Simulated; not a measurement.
# SrCaZnWO6: single-point calculation

The run: single-point calculation of SrCaZnWO6 (F-43m, 10 atoms in the cell). Method and program: DFT PBE, scalar-relativistic, plane waves, PAW, no spin polarisation.

The structure derives from a Materials Project entry. Figures and captions count atoms from 1; the log counts them from 0 in places.

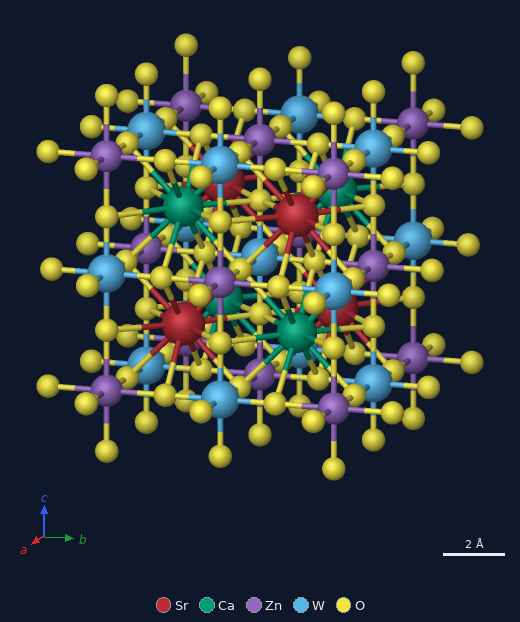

**Figure 1.** The structure as given in the input (ball-and-stick view of the cell 4 times as large as that of the calculation, set on its symmetry axes, seen slightly off an axis; bonded neighbours outside the cell are drawn too). An atom can appear more than once, as a periodic image.

### The input
```yaml
crystal:
  lattice:
    - [0.0, 4.00884586, 4.00884586]
    - [4.00884586, 0.0, 4.00884586]
    - [4.00884586, 4.00884586, 0.0]
  atoms:
    - { symbol: Sr, position: [0.25, 0.25, 0.25] }
    - { symbol: Ca, position: [0.75, 0.75, 0.75] }
    - { symbol: Zn, position: [0.0, 0.0, 0.0] }
    - { symbol: W, position: [0.5, 0.5, 0.5] }
    - { symbol: O, position: [0.74201031, 0.25798969, 0.25798969] }
    - { symbol: O, position: [0.25798969, 0.74201031, 0.74201031] }
    - { symbol: O, position: [0.74201031, 0.74201031, 0.25798969] }
    - { symbol: O, position: [0.25798969, 0.25798969, 0.74201031] }
    - { symbol: O, position: [0.25798969, 0.74201031, 0.25798969] }
    - { symbol: O, position: [0.74201031, 0.25798969, 0.74201031] }
basis:
  ecutwfc: 420
  fft_grid_basis: typed
kpoints:
  mp_grid: { grid: [6, 6, 6] }
hamiltonian:
  xc: pbe
  pseudopotentials: { kind: paw }
scf:
  occupations: { method: gaussian, width: 0.05 }
  n_extra_bands: 10
output:
  forces: true
  stress: false
  eigenvalues: true
  bader: false
  write_density: false
  volumetric_format: npy
  band_densities:
    - { e_range: [-2.0, -1.39] }
    - { e_range: [1.39, 2.0] }
    - { e_range: [-7.63, -5.54] }
    - { e_range: [-5.54, -3.47] }
    - { e_range: [1.37, 2.42] }
    - { e_range: [-7.64, -1.37] }
    - { e_range: [-16.62, -16.16] }
  dos:
    e_range: [-30, 8]
    de: 0.02
    method: { smearing: { sigma: 0.03, scheme: gaussian } }
    projected: { site_lists: { Ca: [Ca], O: [O], Sr: [Sr], W: [W], Zn: [Zn] } }
checkpoint:
  read: start.run
  write: ck
  compress: false
  write_wavefunctions: false
  write_every: 100000
```

Launched with:
```bash
dft run input.yaml --threads 2 --pin off --max-ram 4096MiB --backend cpu --events-out ev --progress --plain --runs-dir out
```

### What the program printed
```
scf.n_extra_bands = 10 over 41 filled bands (N_el = 82.0): the run solves 51 bands
Engine: dft, x86_64-unknown-linux-gnu
Pseudopotentials: kind: paw
Pseudopotential: Sr, paw, valence charge 10, recommended cutoff 420 eV (normal), Sr.paw
Pseudopotential: Ca, paw, valence charge 10, recommended cutoff 420 eV (normal), Ca.paw
Pseudopotential: Zn, paw, valence charge 12, recommended cutoff 420 eV (normal), Zn.paw
Pseudopotential: W, paw, valence charge 14, recommended cutoff 420 eV (normal), W.paw
Pseudopotential: O, paw, valence charge 6, recommended cutoff 420 eV (normal), O.paw
Functional definition: PBE
  parameter kappa = 0.804
  parameter beta = 0.06672455060314922
  exchange = pbe_x(kappa = kappa, mu = beta*pi^2/3)
  correlation = pbe_c(beta = beta)
Crystal: 10 atoms, lattice volume = 128.851 Å³
Basis set: ecut = 420 eV, 2565 PW (Γ), exchange–correlation on 80×80×80 points (8 copies of the dense FFT grid, shifted against one another)
Bands: 51, of which v1, the nominal top of the filled ones, is band 41 counted from 1 (40 counted from 0)
Symmetry: 24 space group operations
Space group: F-43m (ITA 216), of the structure as read, at distance tolerance 5.1e-5 Å
k-points: 16 of 216 (time reversal used)
Non-local potential: Sr, projectors of the file, l = 0: 3, l = 1: 2, l = 2: 2
Non-local potential: Ca, projectors of the file, l = 0: 3, l = 1: 2, l = 2: 2
Non-local potential: Zn, projectors of the file, l = 0: 2, l = 1: 2, l = 2: 3, l = 3: 1
Non-local potential: W, projectors of the file, l = 0: 3, l = 1: 2, l = 2: 2, l = 3: 1
Non-local potential: O, projectors of the file, l = 0: 2, l = 1: 2, l = 2: 1
PAW form: soft (Blöchl's): semilocal exchange-correlation on the pseudo side does not see the compensation charge
PAW one-centre angular grid: Sr, 110 points (default); XC on 64 Gauss nodes
PAW one-centre angular grid: Ca, 110 points (default); XC on 64 Gauss nodes
PAW one-centre angular grid: Zn, 590 points (default); XC on 64 Gauss nodes
PAW one-centre angular grid: W, 590 points (default); XC on 64 Gauss nodes
PAW one-centre angular grid: O, 110 points (default); XC on 64 Gauss nodes
Initial density: read from a saved state, or passed on in memory by an earlier SCF of this step, an earlier step, the calling program or the single point that the run made first
Stability of the state it starts from, as read at its close in the unpolarized treatment: not read negative (Ritz values of 1 − χ₀K, real part plus size of imaginary part, from 1.0 to 2.2, by its mixing steps under the symmetry group of the SCF that read it)
Initial wavefunctions: pseudopotential atomic-orbital guess
Functional: x = pbe(κ = 0.804, μ = 0.2195149727645171), c = pbe(β = 0.06672455060314922)
iter 1 solved again at ethr=3.14e-7 eV; its pass at ethr=3.10e-3 eV (dr2=2.58e-4 eV) is discarded
SCF iter   1: F=—  HF=-22478.498985 eV  |F-HF|=—  |Δ(HF+E_count)|=         —  Δρ=6.94e-6  dr2=1.22e-7  ethr=3.14e-7  ⟨swp⟩=3.9  Hψ=6519  notcnv=0
eigensolver tolerance schedule: the retry pair's looser diagonalisation over-reported the residual by 2116.69 of it (diagonalisation noise at 0.27 of the residual, at the tolerance the schedule requests for it); recorded, not acted on — ethr = c·dr2/N_el stays at c = 1.0e-1
preconditioner: auto → Resta (q_TF=auto, 2.530 Å⁻¹)  ε∞=5.4  [insulator: Δε(μ)=2.792 eV  Ē_g=13.025 eV  σ=0.050 eV  W_gap=1.00  n_scr=26 (ndim 8)  ℏωp=27.4 eV  f_vac=0.006  D(μ)=0.00/eV (n_scr^D=0)  ε∞_Penn≈5.4]
SCF iter   2: F=—  HF=-22478.498991 eV  |F-HF|=—  |Δ(HF+E_count)|=   5.99e-6  Δρ=3.78e-6  dr2=4.18e-8  ethr=1.22e-10  ⟨swp⟩=7.1  Hψ=4438  notcnv=0
SCF iter   3: F=-22478.498991 eV  HF=-22478.498991 eV  |F-HF|=6.60e-9  |Δ(HF+E_count)|=   1.02e-8  Δρ=2.00e-6  dr2=9.36e-9  ethr=5.09e-11  ⟨swp⟩=2.8  Hψ=2680  notcnv=0
SCF 1 converged in 3 iterations: F = -22478.498991 eV  dr2 = 9.36e-9
  greatest PAW one-centre occupation: 1.000 electrons in one spin orbital (limit 2), on the W atom at site 3 (counted from 0), in its partial waves of l = 0
SCF converged after 3 iterations
Free energy (F): -22478.498991 eV
Harris-Foulkes:  -22478.498991 eV  (|F-HF|=6.60e-9)
Internal energy: -22478.498991 eV  (E = F + TS)
E sigma→0 (E₀):  -22478.498991 eV
Fermi energy:    10.264336 eV
--- Per-component energies (eV) ---
  E_band       = -349.403254
  E_kinetic    = 2148.379442
  E_local      = -5980.106080  (includes V_loc(G=0)·N_el)
  E_nonlocal   = 1171.128767
  E_hartree    = 2174.419196
  E_xc         = -1156.872527
  E_vxc        = -1188.205959  (∫ρ·V_xc dr)
  E_paw        = -14895.995630  (= ΣΔE_a)
  E_vpaw       = -849.454440  (= ΣTr[D̂ρ^β])
  E_aug_tail   = 0.013920  (compensation charges beyond the density's cutoff)
  E_ewald      = -5939.466079
  E_smearing   = -0.000000  (= −TS)
  E_closure    = 0.000000  (closes the sum)
  Σ components = -22478.498991   (vs F -22478.498991, Δ=0.00e0)
--- Forces (eV/Å), atoms counted from 1 ---
  atom   1  Sr     0.00000000    -0.00000000    -0.00000000
  atom   2  Ca    -0.00000000     0.00000000    -0.00000000
  atom   3  Zn     0.00000000    -0.00000000     0.00000000
  atom   4  W     -0.00000000     0.00000000    -0.00000000
  atom   5  O      0.55974766     0.00000000    -0.00000000
  atom   6  O     -0.55974766    -0.00000000     0.00000000
  atom   7  O      0.00000000     0.00000000    -0.55974766
  atom   8  O     -0.00000000     0.00000000     0.55974766
  atom   9  O     -0.00000000     0.55974766     0.00000000
  atom  10  O      0.00000000    -0.55974766    -0.00000000
  max |Σ_I F_I| component: 2.31e-17 eV/Å
--- Band table (eV; the first three rows and the last of 16) ---
  k-point 0: bands = ["-65.7722", "-31.0642", "-29.9978", "-29.9978", "-29.9978", "-24.2453", "-12.0296", "-12.0296", "-12.0296", "-8.8869", "-7.8760", "-7.8760", "-7.3962", "-7.3962", "-7.3962", "-6.3280", "-6.3280", "-6.3280", "2.7891", "3.3646", "3.3646", "4.0328", "4.0328", "4.0328", "5.4001", "5.4001", "5.4001", "5.5952", "5.5952", "5.5952", "6.7651", "6.7651", "7.6353", "7.6353", "7.6353", "8.0910", "8.0910", "8.0910", "8.7148", "8.7148", "8.7148", "11.7734", "11.7734", "11.7734", "13.3835", "13.5273", "13.5273", "14.2872", "14.2872", "14.2872", "16.1877"]
  k-point 1: bands = ["-65.7722", "-31.0643", "-29.9978", "-29.9978", "-29.9977", "-24.2449", "-12.0380", "-12.0311", "-12.0311", "-8.8383", "-7.9143", "-7.9143", "-7.5400", "-7.3768", "-7.3768", "-6.2887", "-6.2887", "-6.2082", "3.0060", "3.4498", "3.4498", "4.0396", "4.1057", "4.1057", "5.1174", "5.1891", "5.1891", "5.4195", "5.4195", "5.6303", "6.8773", "6.8773", "7.4858", "7.4858", "7.6797", "7.6945", "8.2789", "8.2789", "8.5617", "8.5617", "8.6417", "11.8121", "11.8787", "11.8787", "13.7565", "13.7565", "13.8087", "14.4299", "14.4361", "14.4361", "16.2691"]
  k-point 2: bands = ["-65.7722", "-31.0644", "-29.9978", "-29.9978", "-29.9977", "-24.2442", "-12.0543", "-12.0342", "-12.0342", "-8.7194", "-7.9809", "-7.9809", "-7.8030", "-7.3460", "-7.3460", "-6.2120", "-6.2120", "-6.0128", "3.5249", "3.6986", "3.6986", "4.1943", "4.3183", "4.3183", "4.6006", "4.6719", "4.6719", "5.1076", "5.1076", "5.4647", "6.9303", "7.0094", "7.0094", "7.3028", "7.3028", "7.8535", "8.1799", "8.1799", "8.4548", "8.6884", "8.6884", "11.8571", "12.0206", "12.0206", "14.2340", "14.2340", "14.3430", "14.7861", "14.7861", "15.0905", "16.1544"]
  k-point 15: bands = ["-65.7722", "-31.0645", "-29.9980", "-29.9979", "-29.9973", "-24.2433", "-12.0626", "-12.0479", "-12.0415", "-8.6115", "-8.3076", "-7.9178", "-7.6359", "-7.5010", "-7.3997", "-6.0283", "-6.0266", "-5.9828", "2.8186", "3.4160", "3.6974", "3.8613", "4.4335", "4.6721", "4.8106", "4.8433", "5.0021", "5.0915", "6.0381", "6.4255", "6.5269", "6.8161", "6.8823", "6.9957", "7.1891", "7.2430", "7.6349", "7.8286", "8.0528", "8.1121", "8.4540", "11.8659", "12.3580", "12.6560", "14.3454", "14.6972", "14.7287", "14.7593", "15.1486", "15.3219", "16.1530"]
--- Band densities, each state counted as filled ---
  window                                       electrons  max residual (eV)  cut levels
  e_range: [-2, -1.39]                          4.537037             1.6e-6           0
  e_range: [1.39, 2]                            4.500000             1.7e-4           0
  e_range: [-7.63, -5.54]                      14.166667             1.1e-6           0
  e_range: [-5.54, -3.47]                      11.833333             2.3e-6           0
  e_range: [1.37, 2.42]                         6.000000             1.7e-4           0
  e_range: [-7.64, -1.37]                      46.000000             2.4e-6           0
  e_range: [-16.62, -16.16]                     6.000000             2.8e-7           0
```

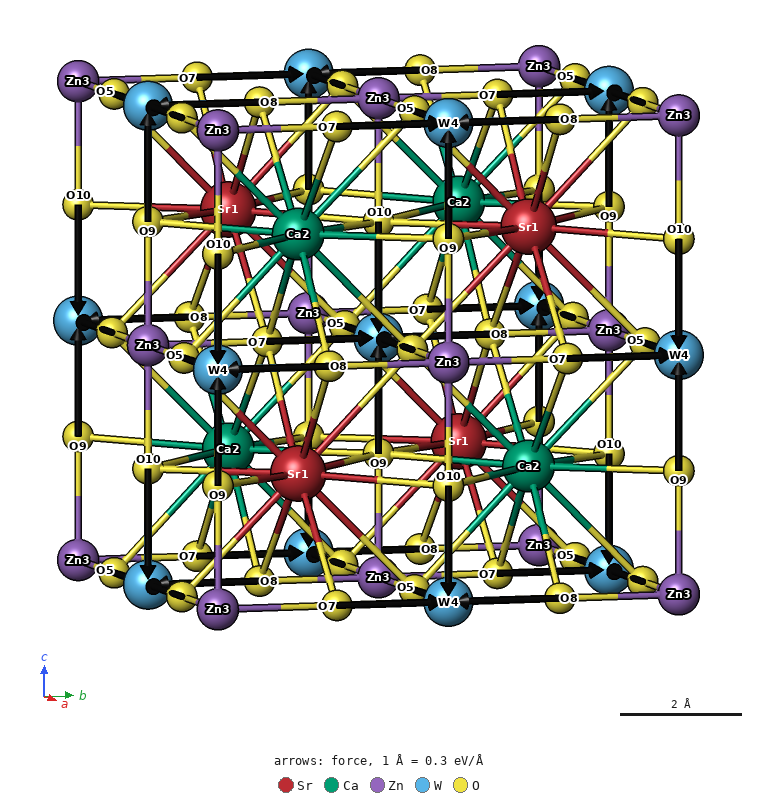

**Figure 2.** Forces on the atoms as black arrows (ball-and-stick view of the cell 4 times as large as that of the calculation, set on its symmetry axes, seen slightly off an axis; atoms are numbered from 1 in the order of the input). The largest act on all 6 O atoms (0.56 eV/Å). The geometry is not a stationary point of this energy.

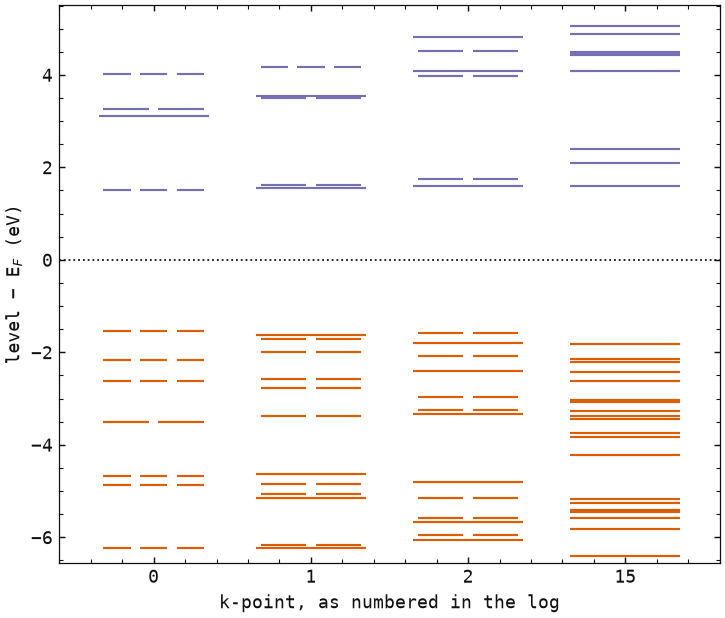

**Figure 3.** Kohn–Sham levels near the Fermi level (dotted) at the few k-points that the log prints; levels within 0.02 eV of each other stand side by side. Among these points the highest filled and lowest empty levels are 3.06 eV apart; the gap on the full mesh, 2.79 eV, has an edge at a point that isn't printed.

### Summary

| quantity | value |
| --- | --- |
| outcome | converged |
| space group (tolerance 0.01 Å) | F-43m (216) |
| electrons treated | 82 |
| free energy | −22478.4990 eV |
| Fermi energy | 10.264 eV |
| gap on the k-point mesh | 2.79 eV |
| largest force (length of the vector) | 0.560 eV/Å |
| hardware | 2 threads of Intel Xeon @ 2.50GHz (Skylake/Cascade Lake), 189 GiB of memory available, shared host |
| wall time | 12 s (CPU time 22 s) |
| peak memory | 0.47 GiB |

### Remarks

Spin–orbit coupling is left out, which matters for W.
